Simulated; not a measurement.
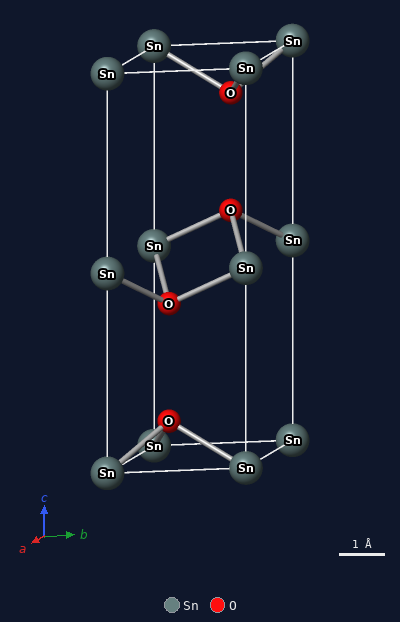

The structure (ball-and-stick view of the cell of the calculation, seen slightly off an axis).

Single-point calculation of SnO₂

- system: SnO₂ (P6₃/mmc, 6 atoms in the cell)
- method: DFT LDA+D3(BJ), scalar-relativistic, plane waves, PAW, no spin polarisation

The structure derives from a Materials Project entry. Figures and captions count atoms from 1; the log counts them from 0 in places.

## Input
```yaml
crystal:
  lattice:
    - [3.1828302696, 0.0, 0.0]
    - [-1.5914151348, 2.7564118694, 0.0]
    - [0.0, 0.0, 9.2292529328]
  atoms:
    - { symbol: Sn, position: [0.0, 0.0, 0.5] }
    - { symbol: Sn, position: [0.0, 0.0, 0.0] }
    - { symbol: O, position: [0.6666666667, 0.3333333333, 0.3970883154] }
    - { symbol: O, position: [0.6666666667, 0.3333333333, 0.1029116846] }
    - { symbol: O, position: [0.3333333333, 0.6666666667, 0.6029116846] }
    - { symbol: O, position: [0.3333333333, 0.6666666667, 0.8970883154] }
basis:
  ecutwfc: 520.0
kpoints:
  mp_grid: { grid: [12, 12, 4] }
hamiltonian:
  xc: lda
  pseudopotentials: { kind: paw }
  dispersion: d3bj
scf:
  occupations: { method: gaussian, width: 0.05 }
output:
  forces: true
  stress: true
  eigenvalues: true
  write_density: true
  write_potential: true
  elf: true
  volumetric_format: npy
```

Command:
```bash
dft run input.yaml --threads 1 --pin off --max-ram 2048MiB --backend cpu --events-out ev --progress --plain --runs-dir out
```

## What the program printed
```
Warning: the engine holds no damping parameters fitted to this dispersion correction and functional, so the run takes those fitted to pbe (hamiltonian.dispersion, under Limitations)
Engine: dft, aarch64-unknown-linux-gnu
Pseudopotentials: kind: paw
Pseudopotential: Sn, paw, valence charge 14, recommended cutoff 420 eV (normal), Sn.paw
Pseudopotential: O, paw, valence charge 6, recommended cutoff 420 eV (normal), O.paw
Functional definition: SPW92
  exchange = slater_x
  correlation = pw_c
Crystal: 6 atoms, lattice volume = 80.970 Å³
Basis set: ecut = 520 eV, 2153 PW (Γ)
Bands: 32, of which v1, the nominal top of the filled ones, is band 26 counted from 1 (25 counted from 0)
Symmetry: 24 space group operations
Space group: P63/mmc (ITA 194), of the structure as read, at distance tolerance 4.3e-5 Å
k-points: 57 of 576
Non-local potential: Sn, projectors of the file, l = 0: 2, l = 1: 2, l = 2: 2, l = 3: 2
Non-local potential: O, projectors of the file, l = 0: 2, l = 1: 2, l = 2: 1
PAW form: soft (Blöchl's): semilocal exchange-correlation on the pseudo side does not see the compensation charge
PAW frozen core: Sn, regenerated for the run's functional, and the local potential with it (the file was generated under x = pbe(κ = 0.804, μ = 0.2195149727645171), c = pbe(β = 0.06672455060314922))
PAW frozen core: O, regenerated for the run's functional, and the local potential with it (the file was generated under x = pbe(κ = 0.804, μ = 0.2195149727645171), c = pbe(β = 0.06672455060314922))
PAW one-centre angular grid: Sn, 590 points (default); XC on 64 Gauss nodes
PAW one-centre angular grid: O, 110 points (default); XC on 64 Gauss nodes
Initial density: superposition of atomic densities (neutral atoms: chi_scale 0, normalization atom), corrected by the library's trained network
Initial wavefunctions: pseudopotential atomic-orbital guess
Functional: x = slater, c = lda
SCF iter   1: F=—  HF=-13980.073287 eV  |F-HF|=—  |Δ(HF+E_count)|=         —  Δρ=1.70e-2  dr2=1.99e-1  ethr=1.77e-3  ⟨swp⟩=6.5  Hψ=8179  notcnv=0
preconditioner: auto → Resta (q_TF=auto, 2.534 Å⁻¹)  ε∞=3.5  [insulator: Δε(μ)=1.535 eV  Ē_g=18.768 eV  σ=0.050 eV  W_gap=1.00  n_scr=24 (ndim 8)  ℏωp=29.8 eV  f_vac=0.159  D(μ)=0.00/eV (n_scr^D=0)  ε∞_Penn≈3.5]
SCF iter   2: F=—  HF=-13980.016871 eV  |F-HF|=—  |Δ(HF+E_count)|=   5.64e-2  Δρ=4.92e-3  dr2=7.39e-3  ethr=3.82e-4  ⟨swp⟩=2.1  Hψ=3094  notcnv=0  defer=106
SCF iter   3: F=—  HF=-13980.014181 eV  |F-HF|=—  |Δ(HF+E_count)|=   2.69e-3  Δρ=2.05e-3  dr2=1.96e-3  ethr=1.42e-5  ⟨swp⟩=2.0  Hψ=3285  notcnv=0  defer=106
SCF iter   4: F=—  HF=-13980.013547 eV  |F-HF|=—  |Δ(HF+E_count)|=   6.34e-4  Δρ=3.71e-4  dr2=1.04e-4  ethr=3.78e-6  ⟨swp⟩=2.0  Hψ=3105  notcnv=0  defer=106
SCF iter   5: F=—  HF=-13980.013544 eV  |F-HF|=—  |Δ(HF+E_count)|=   3.13e-6  Δρ=8.67e-5  dr2=7.41e-6  ethr=2.00e-7  ⟨swp⟩=1.8  Hψ=2266  notcnv=0  defer=106
SCF iter   6: F=—  HF=-13980.013545 eV  |F-HF|=—  |Δ(HF+E_count)|=   1.22e-6  Δρ=1.38e-5  dr2=1.43e-7  ethr=1.43e-8  ⟨swp⟩=2.1  Hψ=2279  notcnv=0  defer=106
SCF iter   7: F=-13980.013545 eV  HF=-13980.013545 eV  |F-HF|=3.22e-9  |Δ(HF+E_count)|=   7.96e-8  Δρ=2.51e-6  dr2=4.30e-9  ethr=1.92e-10  ⟨swp⟩=14.1  Hψ=13730  notcnv=0
SCF 1 converged in 7 iterations: F = -13980.013545 eV  dr2 = 4.30e-9
  greatest PAW one-centre occupation: 0.998 electrons in one spin orbital (limit 2), on the Sn atom at site 1 (counted from 0), in its partial waves of l = 2
SCF converged after 7 iterations
Free energy (F): -13980.013545 eV
Harris-Foulkes:  -13980.013545 eV  (|F-HF|=3.22e-9)
Internal energy: -13980.013545 eV  (E = F + TS)
E sigma→0 (E₀):  -13980.013545 eV
Fermi energy:    8.005342 eV
--- Per-component energies (eV) ---
  E_band       = -230.967874
  E_kinetic    = 1080.870716
  E_local      = -3860.546158  (includes V_loc(G=0)·N_el)
  E_nonlocal   = 151.149371
  E_hartree    = 1927.070951
  E_xc         = -1042.984990
  E_vxc        = -565.467554  (∫ρ·V_xc dr)
  E_paw        = -8600.160733  (= ΣΔE_a)
  E_vpaw       = -891.120684  (= ΣTr[D̂ρ^β])
  E_aug_tail   = 0.002961  (compensation charges beyond the density's cutoff)
  E_ewald      = -3635.507811
  E_disp       = -1.145334  (pairwise vdW)
  E_core_change = 1.237482  (= ΣΔE_core)
  E_smearing   = -0.000000  (= −TS)
  E_closure    = 0.000000  (closes the sum)
  Σ components = -13980.013545   (vs F -13980.013545, Δ=0.00e0)
--- Forces (eV/Å), atoms counted from 1 ---
  atom   1  Sn    -0.00000000    -0.00000000     0.00000000
  atom   2  Sn     0.00000000     0.00000000     0.00000000
  atom   3  O      0.00000000    -0.00000000    -0.33322819
  atom   4  O      0.00000000    -0.00000000     0.33322819
  atom   5  O      0.00000000     0.00000000     0.33322819
  atom   6  O      0.00000000     0.00000000    -0.33322819
  max |Σ_I F_I| component: 7.40e-17 eV/Å
--- Stress (GPa, compression-positive) ---
       -0.708199       0.000000       0.000000
        0.000000      -0.708199       0.000000
        0.000000       0.000000       4.925815
  P = ⅓ Tr σ = 1.1698 GPa (11.698 kbar)
--- Band table (eV; the first three rows and the last of 57) ---
  k-point 0: bands = ["-13.2764", "-13.2646", "-12.8992", "-12.8992", "-12.8986", "-12.8986", "-12.6234", "-12.6234", "-12.6229", "-12.6229", "-11.3146", "-11.1710", "-9.4047", "-9.1603", "2.8535", "3.8264", "5.0845", "5.1863", "5.1863", "5.3087", "5.3087", "5.7267", "5.7267", "5.8499", "5.8499", "6.6676", "8.8552", "10.2971", "12.1134", "13.0274", "17.9751", "17.9751"]
  k-point 1: bands = ["-13.2746", "-13.2663", "-12.8991", "-12.8991", "-12.8987", "-12.8987", "-12.6234", "-12.6234", "-12.6230", "-12.6230", "-11.2955", "-11.1943", "-9.3669", "-9.1943", "2.9542", "3.6040", "5.2013", "5.2013", "5.2867", "5.2867", "5.3622", "5.7488", "5.7488", "5.8348", "5.8348", "6.4217", "9.1043", "10.0921", "12.2632", "12.8984", "18.0101", "18.0101"]
  k-point 2: bands = ["-13.2704", "-13.2704", "-12.8989", "-12.8989", "-12.8989", "-12.8989", "-12.6232", "-12.6232", "-12.6232", "-12.6232", "-11.2470", "-11.2470", "-9.2787", "-9.2787", "3.2324", "3.2324", "5.2407", "5.2407", "5.2407", "5.2407", "5.7951", "5.7951", "5.7951", "5.7951", "5.9000", "5.9000", "9.6165", "9.6165", "12.5888", "12.5888", "18.0973", "18.0973"]
  k-point 56: bands = ["-13.4391", "-13.4391", "-13.4221", "-13.4221", "-12.6620", "-12.6620", "-12.6613", "-12.6613", "-12.6192", "-12.6192", "-8.7278", "-8.7278", "-8.5832", "-8.5832", "-0.2390", "-0.2390", "2.7739", "2.7739", "2.8792", "2.8792", "3.8601", "3.8601", "6.1694", "6.1694", "6.8960", "6.8960", "13.3981", "13.3981", "15.9894", "15.9894", "17.4993", "17.4993"]
```

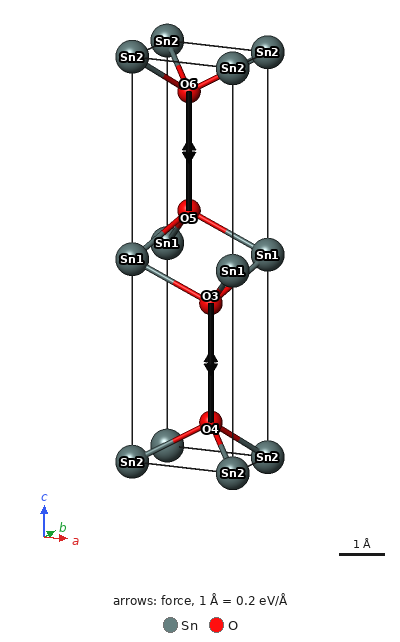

Forces on the atoms as black arrows (ball-and-stick view of the cell of the calculation, seen slightly off an axis; atoms are numbered from 1 in the order of the input). The largest act on all 4 O atoms (0.33 eV/Å). The geometry is not a stationary point of this energy.

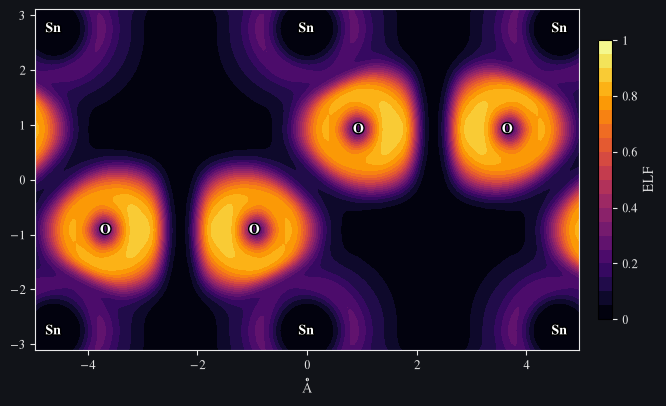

ELF on the (110) plane of the conventional cell. The section cuts through Sn and O sites. Sn–O (2.07 Å): the ELF is about 0.25 at the midpoint. Core electrons are frozen (PAW), so the fields are smoothed inside the atomic spheres.

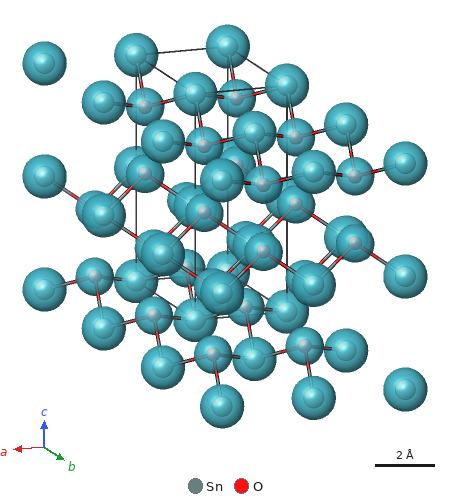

Isosurface of the valence pseudo-density at 1.5 e/Å³ (cyan), seen at an oblique angle. Sticks mark near contacts. The outline is the cell set on symmetry axes. At this value the density breaks into separate islands; it holds about 60 % of the electrons treated as valence (semicore included). It is pinched off along the Sn–O (2.07 Å) contacts. On the grid the lowest density along these lines, outside the cores, is 0.68 e/Å³ (Sn–O, 2.07 Å).

## Key numbers

```json
{"quantity": "outcome", "value": "converged"}
{"quantity": "space group (tolerance 0.01 Å)", "value": "P6₃/mmc (194)"}
{"quantity": "electrons treated", "value": "52"}
{"quantity": "free energy", "value": "−13980.0135 eV"}
{"quantity": "Fermi energy", "value": "8.005 eV"}
{"quantity": "gap on the k-point mesh", "value": "1.70 eV"}
{"quantity": "pressure", "value": "1.17 GPa"}
{"quantity": "largest force (length of the vector)", "value": "0.333 eV/Å"}
{"quantity": "hardware", "value": "1 thread of Arm Neoverse N1, 98 GiB of memory available, shared host"}
{"quantity": "wall time", "value": "26 s"}
{"quantity": "peak memory", "value": "0.41 GiB"}
```

Notes on the run: the dispersion correction has no parameters fitted for this combination and takes those fitted for PBE.
